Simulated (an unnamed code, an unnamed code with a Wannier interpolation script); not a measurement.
## Zr3N4 (I-43d): what limits a Wannier interpolation of GW

Wanted: errors and cost of interpolated bands of Zr3N4 (I-43d) under coarser or faulty settings.

Main program and level: unnamed code; maximally localised Wannier functions, LDA, plane waves, PAW.

### 1. Starting point

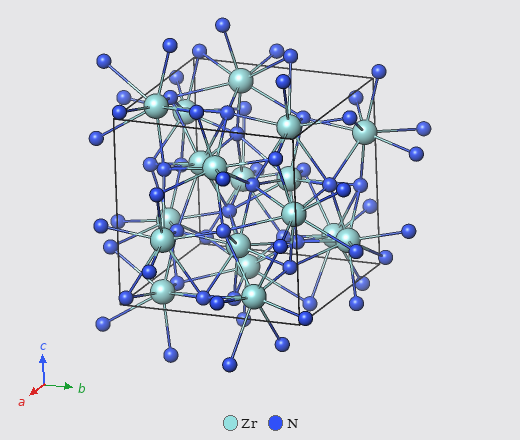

The starting structure, seen slightly off an axis (zirconium light teal, nitrogen blue). This picture shows the conventional cell, with its axes. Some periodic images of atoms are drawn too.

As a file:

```cif
data_structure
_symmetry_space_group_name_H-M 'P 1'
_symmetry_Int_Tables_number 1
_cell_length_a 5.8370
_cell_length_b 5.8370
_cell_length_c 5.8370
_cell_angle_alpha 109.471
_cell_angle_beta 109.471
_cell_angle_gamma 109.471
_cell_volume 153.09
loop_
_atom_site_label
_atom_site_type_symbol
_atom_site_fract_x
_atom_site_fract_y
_atom_site_fract_z
_atom_site_occupancy
Zr1 Zr 0.25000 0.62500 0.37500 1
Zr2 Zr 0.37500 0.25000 0.62500 1
Zr3 Zr 0.75000 0.87500 0.12500 1
Zr4 Zr 0.12500 0.75000 0.87500 1
Zr5 Zr 0.62500 0.37500 0.25000 1
Zr6 Zr 0.87500 0.12500 0.75000 1
N7 N 0.12600 0.12600 0.12600 1
N8 N 0.87400 0.50000 0.00000 1
N9 N 0.50000 0.00000 0.37400 1
N10 N 0.00000 0.87400 0.50000 1
N11 N 0.37400 0.50000 0.00000 1
N12 N 0.62600 0.62600 0.62600 1
N13 N 0.00000 0.37400 0.50000 1
N14 N 0.50000 0.00000 0.87400 1
```

The cell and positions come from the Crystallography Open Database and are kept as given unless a step says otherwise. The default PAW set here is soft_2. Its files were made with PBE.

### 2. Wannier model on 8×8×8

Localised functions give a small Hamiltonian that interpolates between mesh points at no cost.

Contents of input.yaml:

```yaml
crystal:
  lattice:
    - [-3.37, 3.37, 3.37]
    - [3.37, -3.37, 3.37]
    - [3.37, 3.37, -3.37]
  atoms:
    - { symbol: Zr, position: [0.25, 0.625, 0.375] }
    - { symbol: Zr, position: [0.375, 0.25, 0.625] }
    - { symbol: Zr, position: [0.75, 0.875, 0.125] }
    - { symbol: Zr, position: [0.125, 0.75, 0.875] }
    - { symbol: Zr, position: [0.625, 0.375, 0.25] }
    - { symbol: Zr, position: [0.875, 0.125, 0.75] }
    - { symbol: "N", position: [0.126, 0.126, 0.126] }
    - { symbol: "N", position: [0.874, 0.5, 0.0] }
    - { symbol: "N", position: [0.5, 0.0, 0.374] }
    - { symbol: "N", position: [0.0, 0.874, 0.5] }
    - { symbol: "N", position: [0.374, 0.5, 0.0] }
    - { symbol: "N", position: [0.626, 0.626, 0.626] }
    - { symbol: "N", position: [0.0, 0.374, 0.5] }
    - { symbol: "N", position: [0.5, 0.0, 0.874] }
kpoints:
  mp_grid: { grid: [4, 4, 4] }
hamiltonian:
  xc: lda
scf:
  occupations: { method: fixed }
  n_extra_bands: 81
output:
  wannier:
    kmesh: [8, 8, 8]
    projections: [{ species: "N", l: p, shell: 2 }, { species: Zr, l: d, shell: 4 }]
    minimise: true
    write_hr: true
    seedname: w
    conv_tol: 1.0e-07
    max_iter: 4000
    disentanglement:
      window: [9.59, 25.6]
      frozen_window: [9.59, 19.54]
      conv_tol: 1.0e-08
```

Launch:

```console
dft run input.yaml --threads 3 --pin off --max-ram 92160MiB --backend cuda --events-out ev --progress --plain --runs-dir out --devices 1 --max-vram 13GiB  # rebuilt from the run's record
```

Numbers of over 12 decimals in the logs are rounded to 6 here.

Output:

```text
scf.n_extra_bands = 81 over 56 filled bands (N_el = 112.0): the run solves 137 bands
GPUs: using 1 of 1 available (devices: 1).
Engine: dft, x86_64-unknown-linux-gnu
Pseudopotentials: kind: paw
Pseudopotential: Zr, paw, valence charge 12, recommended cutoff 420 eV (normal), Zr.paw
Pseudopotential: N, paw, valence charge 5, recommended cutoff 420 eV (normal), N.paw
Functional definition: SPW92
  exchange = slater_x
  correlation = pw_c
device memory: the entry about to start is reckoned to put 4.6 GiB on a device that reports 58.4 GiB free (of which the cap on the GPU budget leaves the run 13.0 GiB)
GPU FFT provider: cuFFT
GPU libraries: cuBLAS 13.8.2, cuFFT 12.4.0, cuSOLVER 12.3.4
Crystal: 14 atoms, lattice volume = 153.091 Å³
Basis set: ecut = 420 eV, 3043 PW (Γ)
Bands: 137, of which v1, the nominal top of the filled ones, is band 56 counted from 1 (55 counted from 0)
Symmetry: 24 space group operations
Space group: I-43d (ITA 220), of the structure as read, at distance tolerance 5.3e-5 Å
k-points: 8 of 64 (time reversal used)
Non-local potential: Zr, projectors of the file, l = 0: 3, l = 1: 2, l = 2: 2, l = 3: 2
Non-local potential: N, projectors of the file, l = 0: 2, l = 1: 2, l = 2: 1
PAW form: soft (Blöchl's): semilocal exchange-correlation on the pseudo side does not see the compensation charge
PAW frozen core: Zr, regenerated for the run's functional, and the local potential with it (the file was generated under x = pbe(κ = 0.804, μ = 0.219515), c = pbe(β = 0.066725))
PAW frozen core: N, regenerated for the run's functional, and the local potential with it (the file was generated under x = pbe(κ = 0.804, μ = 0.219515), c = pbe(β = 0.066725))
PAW one-centre angular grid: Zr, 590 points (default); XC on 64 Gauss nodes
PAW one-centre angular grid: N, 110 points (default); XC on 64 Gauss nodes
Initial density: superposition of atomic densities (neutral atoms: chi_scale 0, normalization atom), corrected by the library's trained network
Initial wavefunctions: pseudopotential atomic-orbital guess
GPU buffer pool allocated for 64000 grid points (all kernels)
GPU transforms: local potential and band sums: pruned to the plane-wave sphere, on 40×40×40
Functional: x = slater, c = lda
SCF iter   1: F=—  HF=-27479.996832 eV  |F-HF|=—  |Δ(HF+E_count)|=         —  Δρ=1.26e-2  dr2=2.36e-1  ethr=1.77e-3  ⟨swp⟩=4.0  Hψ=3584  notcnv=0  defer=597
preconditioner: auto → Resta (q_TF=auto, 2.590 Å⁻¹)  ε∞=2.2  [insulator: Δε(μ)=0.491 eV  Ē_g=27.111 eV  n_scr=42 (ndim 8)  ℏωp=30.0 eV  f_vac=0.000  ε∞_Penn≈2.2]
SCF iter   2: F=—  HF=-27479.954761 eV  |F-HF|=—  |Δ(HF+E_count)|=   4.21e-2  Δρ=6.33e-3  dr2=4.34e-2  ethr=2.11e-4  ⟨swp⟩=2.0  Hψ=1286  notcnv=0  defer=626
SCF iter   3: F=—  HF=-27479.945282 eV  |F-HF|=—  |Δ(HF+E_count)|=   9.48e-3  Δρ=2.68e-3  dr2=3.48e-3  ethr=3.87e-5  ⟨swp⟩=2.0  Hψ=772  notcnv=0  defer=628
SCF iter   4: F=—  HF=-27479.944804 eV  |F-HF|=—  |Δ(HF+E_count)|=   4.79e-4  Δρ=2.42e-4  dr2=3.88e-5  ethr=3.11e-6  ⟨swp⟩=1.0  Hψ=496  notcnv=0  defer=608
SCF iter   5: F=—  HF=-27479.944563 eV  |F-HF|=—  |Δ(HF+E_count)|=   2.41e-4  Δρ=3.65e-5  dr2=8.87e-7  ethr=3.47e-8  ⟨swp⟩=3.0  Hψ=941  notcnv=0  defer=600
SCF iter   6: F=-27479.944563 eV  HF=-27479.944563 eV  |F-HF|=2.04e-9  |Δ(HF+E_count)|=   1.48e-7  Δρ=4.31e-6  dr2=1.25e-8  ethr=8.93e-11  ⟨swp⟩=11.1  Hψ=6765  notcnv=0
SCF 1 converged in 6 iterations: F = -27479.944563 eV  dr2 = 1.25e-8
[...]
device memory: the entry about to start is reckoned to put 5.8 GiB (of the 5.9 GiB reckoned in all, the device holds 0.1 GiB already) on a device that reports 60.8 GiB free (of which the cap on the GPU budget leaves the run 12.9 GiB)
NSCF: frozen V_eff on 8 k-points
[...]
device memory: the entry about to start is reckoned to put 4.3 GiB on a device that reports 61.4 GiB free (of which the cap on the GPU budget leaves the run 13.0 GiB)
NSCF: frozen V_eff on 32 k-points
the Wannier pass solved 32 of the 512 points of its mesh, and has the states at the others by symmetry: states obtained by the crystal's operations at points that were solved too leave a residual of 3.71e-13 eV (read by the count's bands and the next), within 3.70e-6 eV
SCF converged after 6 iterations
Free energy (F): -27479.944563 eV
Harris-Foulkes:  -27479.944563 eV  (|F-HF|=2.04e-9)
Internal energy: -27479.944563 eV  (E = F + TS)
E sigma→0 (E₀):  -27479.944563 eV
Fermi energy:    15.917338 eV
--- Per-component energies (eV) ---
  E_band       = -112.931261
  E_kinetic    = 3065.264349
  E_local      = -3884.828310  (includes V_loc(G=0)·N_el)
  E_nonlocal   = 860.659736
  E_hartree    = 1135.133443
  E_xc         = -1454.695446
  E_vxc        = -1772.554872  (∫ρ·V_xc dr)
  E_paw        = -18031.877669  (= ΣΔE_a)
  E_vpaw       = -651.736256  (= ΣTr[D̂ρ^β])
  E_aug_tail   = 0.000886  (compensation charges beyond the density's cutoff)
  E_ewald      = -9172.464309
  E_core_change = 2.862758  (= ΣΔE_core)
  E_smearing   = -0.000000  (= −TS)
  E_closure    = -0.000000  (closes the sum)
  Σ components = -27479.944563   (vs F -27479.944563, Δ=0.00e0)
--- Band table (eV; the first three rows and the last of 8) ---
  k-point 0: bands = [... 52 lower, 14.6679, 15.9173, 15.9173, 15.9173, 16.5384, 16.5384, 17.3585, 17.3585, ... 77 higher]
  k-point 1: bands = [... 52 lower, 14.6263, 15.0255, 15.3902, 15.6135, 17.2701, 17.3800, 17.8989, 17.9107, ... 77 higher]
  k-point 2: bands = [... 52 lower, 14.3778, 14.3778, 15.0030, 15.0030, 18.1387, 18.1387, 18.2114, 18.2114, ... 77 higher]
  k-point 7: bands = [... 52 lower, 15.3554, 15.3554, 15.3554, 15.3554, 19.2854, 19.2854, 19.2854, 19.2854, ... 77 higher]
Wannier search: line search 1 of at most 4000: gauge-dependent spread (as the search counts it) 3.4296090 Å², largest recent change 3.0e0 Å² and fall left 1.3e-3 Å² against conv_tol 1.0e-7 Å², 0 stops escaped
```

Run time: 82 s. Hardware: 1 × NVIDIA H100 80GB HBM3 (shared by 6 runs) with 3 threads of AMD EPYC 7R13 (Zen 3), shared host; peak memory 3.3 GiB.

The column dr2 measures how far the density is from self-consistency, as an energy; F and HF (Harris–Foulkes) agree once it is small.

This step gave:

| Property | Result |
| --- | --- |
| gauge-invariant spread | 75.30 Å² |
| diagonal spread | 0.01007 Å² |
| off-diagonal spread | 3.244 Å² |
| total spread | 78.55 Å² |
| least projectability | 0.2856 |
| localisation steps | 50 |
| disentanglement steps | 93 |
| r.m.s. interpolation error | 6.15e-5 eV |
| r.m.s. error near the gap | 6.54e-5 eV |

Near the gap the model misses directly solved bands by 0.1 meV r.m.s. and by 0 meV at most in the window tested. This tests the starting bands, not the corrections carried with them.

### 3. Wannier model on 4×4×4

input.yaml, as its differences from that of step 2:

```diff
@@ -29,3 +29,3 @@
   wannier:
-    kmesh: [8, 8, 8]
+    kmesh: [4, 4, 4]
     projections: [{ species: "N", l: p, shell: 2 }, { species: Zr, l: d, shell: 4 }]
```

Output:

```text
[...]
GPUs: using 1 of 1 available (devices: 1).
[...]
GPU FFT provider: cuFFT
GPU libraries: cuBLAS 13.8.2, cuFFT 12.4.0, cuSOLVER 12.3.4
Crystal: 14 atoms, lattice volume = 153.091 Å³
Basis set: ecut = 420 eV, 3043 PW (Γ)
Bands: 137, of which v1, the nominal top of the filled ones, is band 56 counted from 1 (55 counted from 0)
Symmetry: 24 space group operations
[...]
k-points: 8 of 64 (time reversal used)
[...]
GPU buffer pool allocated for 64000 grid points (all kernels)
[...]
SCF iter   1: F=—  HF=-27479.996832 eV  |F-HF|=—  |Δ(HF+E_count)|=         —  Δρ=1.26e-2  dr2=2.36e-1  ethr=1.77e-3  ⟨swp⟩=4.0  Hψ=3584  notcnv=0  defer=597
[...]
SCF iter   6: F=-27479.944563 eV  HF=-27479.944563 eV  |F-HF|=2.04e-9  |Δ(HF+E_count)|=   1.48e-7  Δρ=4.31e-6  dr2=1.25e-8  ethr=8.93e-11  ⟨swp⟩=11.1  Hψ=6765  notcnv=0
SCF 1 converged in 6 iterations: F = -27479.944563 eV  dr2 = 1.25e-8
[...]
NSCF: frozen V_eff on 8 k-points
[...]
SCF converged after 6 iterations
Free energy (F): -27479.944563 eV
[...]
Internal energy: -27479.944563 eV  (E = F + TS)
E sigma→0 (E₀):  -27479.944563 eV
Fermi energy:    15.917338 eV
[...]
--- Band table (eV; the first three rows and the last of 8) ---
  k-point 0: bands = [... 52 lower, 14.6679, 15.9173, 15.9173, 15.9173, 16.5384, 16.5384, 17.3585, 17.3585, ... 77 higher]
  k-point 1: bands = [... 52 lower, 14.6263, 15.0255, 15.3902, 15.6135, 17.2701, 17.3800, 17.8989, 17.9107, ... 77 higher]
  k-point 2: bands = [... 52 lower, 14.3778, 14.3778, 15.0030, 15.0030, 18.1387, 18.1387, 18.2114, 18.2114, ... 77 higher]
  k-point 7: bands = [... 52 lower, 15.3554, 15.3554, 15.3554, 15.3554, 19.2854, 19.2854, 19.2854, 19.2854, ... 77 higher]
[...]
```

The job ended after 23 s (1 × NVIDIA H100 80GB HBM3 (shared by 6 runs) with 3 threads; peak memory 1.2 GiB; 22 s of CPU time).

Numbers from this step:

| Property | Result |
| --- | --- |
| gauge-invariant spread | 71.21 Å² |
| diagonal spread | 0.007145 Å² |
| off-diagonal spread | 3.575 Å² |
| total spread | 74.79 Å² |
| least projectability | 0.2856 |
| localisation steps | 29 |
| disentanglement steps | 38 |
| r.m.s. interpolation error | 7.35e-4 eV |
| r.m.s. error near the gap | 8.49e-4 eV |

Near the gap the model misses directly solved bands by 0.8 meV r.m.s. and by 3 meV at most in the window tested. This tests the starting bands, not the corrections carried with them.

Frozen up to 3.62 eV; above it the model need not follow the bands. The electronic bands at the labelled points (eV, zero at the valence-band top; v1 is the highest filled band, c1 the lowest empty one):

| point | v4 | v3 | v2 | v1 | c1 | c2 | c3 | c4 |
| --- | --- | --- | --- | --- | --- | --- | --- | --- |
| Γ | -1.25 | 0.00 | 0.00 | 0.00 | 0.62 | 0.62 | 1.44 | 1.44 |
| H | -0.56 | -0.56 | -0.56 | -0.56 | 3.37 | 3.37 | 3.37 | 3.37 |
| N | -1.54 | -1.54 | -0.91 | -0.91 | 2.22 | 2.22 | 2.29 | 2.29 |
| Γ | -1.25 | 0.00 | 0.00 | 0.00 | 0.62 | 0.62 | 1.44 | 1.44 |
| P | -1.72 | -1.72 | -1.36 | -1.36 | 2.29 | 2.29 | 2.83 | 2.83 |
| H | -0.56 | -0.56 | -0.56 | -0.56 | 3.37 | 3.37 | 3.37 | 3.37 |
| jump to P | -1.72 | -1.72 | -1.36 | -1.36 | 2.29 | 2.29 | 2.83 | 2.83 |
| N | -1.54 | -1.54 | -0.91 | -0.91 | 2.22 | 2.22 | 2.29 | 2.29 |

The same for Kohn-Sham, solved directly:

| point | v4 | v3 | v2 | v1 | c1 | c2 | c3 | c4 |
| --- | --- | --- | --- | --- | --- | --- | --- | --- |
| Γ | -1.25 | 0.00 | 0.00 | 0.00 | 0.62 | 0.62 | 1.44 | 1.44 |
| H | -0.56 | -0.56 | -0.56 | -0.56 | 3.37 | 3.37 | 3.37 | 3.37 |
| N | -1.54 | -1.54 | -0.91 | -0.91 | 2.22 | 2.22 | 2.29 | 2.29 |
| Γ | -1.25 | 0.00 | 0.00 | 0.00 | 0.62 | 0.62 | 1.44 | 1.44 |
| P | -1.72 | -1.72 | -1.36 | -1.36 | 2.29 | 2.29 | 2.83 | 2.83 |
| H | -0.56 | -0.56 | -0.56 | -0.56 | 3.37 | 3.37 | 3.37 | 3.37 |
| P | -1.72 | -1.72 | -1.36 | -1.36 | 2.29 | 2.29 | 2.83 | 2.83 |
| N | -1.54 | -1.54 | -0.91 | -0.91 | 2.22 | 2.22 | 2.29 | 2.29 |

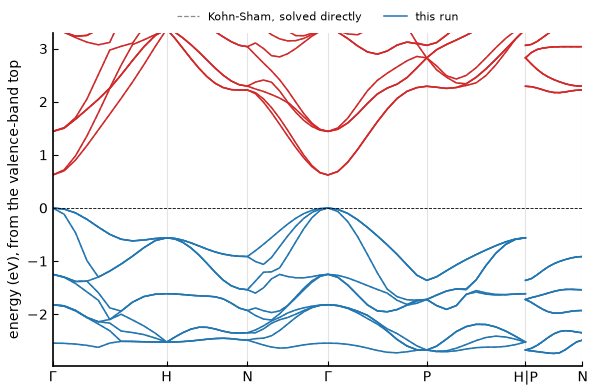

Electronic bands along the path; lines of filled and empty bands in two colours; dashed: Kohn-Sham, solved directly.

### 4. A faulty Wannier input

input.yaml, as its differences from that of step 3:

```diff
@@ -38,3 +38,3 @@
       window: [9.59, 25.6]
-      frozen_window: [9.59, 19.54]
+      frozen_window: [9.59, 25.1]
       conv_tol: 1.0e-08
```

Output:

```text
scf.n_extra_bands = 81 over 56 filled bands (N_el = 112.0): the run solves 137 bands
GPUs: using 1 of 1 available (devices: 1).
Engine: dft, x86_64-unknown-linux-gnu
Pseudopotentials: kind: paw
Pseudopotential: Zr, paw, valence charge 12, recommended cutoff 420 eV (normal), Zr.paw
Pseudopotential: N, paw, valence charge 5, recommended cutoff 420 eV (normal), N.paw
Functional definition: SPW92
  exchange = slater_x
  correlation = pw_c
device memory: the entry about to start is reckoned to put 4.6 GiB on a device that reports 31.6 GiB free (of which the cap on the GPU budget leaves the run 13.0 GiB)
GPU FFT provider: cuFFT
GPU libraries: cuBLAS 13.8.2, cuFFT 12.4.0, cuSOLVER 12.3.4
Crystal: 14 atoms, lattice volume = 153.091 Å³
Basis set: ecut = 420 eV, 3043 PW (Γ)
Bands: 137, of which v1, the nominal top of the filled ones, is band 56 counted from 1 (55 counted from 0)
Symmetry: 24 space group operations
Space group: I-43d (ITA 220), of the structure as read, at distance tolerance 5.3e-5 Å
k-points: 8 of 64 (time reversal used)
Non-local potential: Zr, projectors of the file, l = 0: 3, l = 1: 2, l = 2: 2, l = 3: 2
Non-local potential: N, projectors of the file, l = 0: 2, l = 1: 2, l = 2: 1
PAW form: soft (Blöchl's): semilocal exchange-correlation on the pseudo side does not see the compensation charge
PAW frozen core: Zr, regenerated for the run's functional, and the local potential with it (the file was generated under x = pbe(κ = 0.804, μ = 0.219515), c = pbe(β = 0.066725))
[...]
NSCF: frozen V_eff on 11 k-points
the Wannier pass solved 11 of the 64 points of its mesh, and has the states at the others by symmetry: states obtained by the crystal's operations at points that were solved too leave a residual of 4.43e-13 eV (read by the count's bands and the next), within 6.67e-6 eV
SCF converged after 6 iterations
Free energy (F): -27479.944563 eV
Harris-Foulkes:  -27479.944563 eV  (|F-HF|=2.04e-9)
Internal energy: -27479.944563 eV  (E = F + TS)
E sigma→0 (E₀):  -27479.944563 eV
Fermi energy:    15.917338 eV
--- Per-component energies (eV) ---
  E_band       = -112.931261
  E_kinetic    = 3065.264349
  E_local      = -3884.828310  (includes V_loc(G=0)·N_el)
  E_nonlocal   = 860.659736
  E_hartree    = 1135.133443
  E_xc         = -1454.695446
  E_vxc        = -1772.554872  (∫ρ·V_xc dr)
  E_paw        = -18031.877669  (= ΣΔE_a)
  E_vpaw       = -651.736256  (= ΣTr[D̂ρ^β])
  E_aug_tail   = 0.000886  (compensation charges beyond the density's cutoff)
  E_ewald      = -9172.464309
  E_core_change = 2.862758  (= ΣΔE_core)
  E_smearing   = -0.000000  (= −TS)
  E_closure    = -0.000000  (closes the sum)
  Σ components = -27479.944563   (vs F -27479.944563, Δ=0.00e0)
--- Band table (eV; the first three rows and the last of 8) ---
  k-point 0: bands = [... 52 lower, 14.6679, 15.9173, 15.9173, 15.9173, 16.5384, 16.5384, 17.3585, 17.3585, ... 77 higher]
  k-point 1: bands = [... 52 lower, 14.6263, 15.0255, 15.3902, 15.6135, 17.2701, 17.3800, 17.8989, 17.9107, ... 77 higher]
  k-point 2: bands = [... 52 lower, 14.3778, 14.3778, 15.0030, 15.0030, 18.1387, 18.1387, 18.2114, 18.2114, ... 77 higher]
  k-point 7: bands = [... 52 lower, 15.3554, 15.3554, 15.3554, 15.3554, 19.2854, 19.2854, 19.2854, 19.2854, ... 77 higher]
WARN: one of the run's output files is refused, and neither it nor the files that depend on it are written in full: <dir> frozen window holds 55 > num_wann = 54 bands at ik = 0 (ik counts from 0, the k-points of the .win, .mmn and .eig files from 1)
```

Elapsed: 13 s, on 1 × NVIDIA H100 80GB HBM3 (shared by 6 runs) with 3 threads; peak memory 1.2 GiB.

The run ended with an error after its SCF cycle had converged; no result of it is taken.

The fault put into this input: a frozen window with more states than functions.

(Part 1 of 2 ends here.)

[Paths, hosts, dates, memory and timing lines, banners, echoed tables and standing remarks are left out of the program output.]

[Logs are printed without paths, hosts, clocks, repeated set-up lines and the standing remarks that a program may print on its own settings, such as how far it seeks lower states.]

[Runs of the session that timed out or met a known fault of the program may be left out.]

[Hosts, paths, dates, database ids (printed as entryN), source tags and the programs' standing remarks are cut or masked in the printed files.]
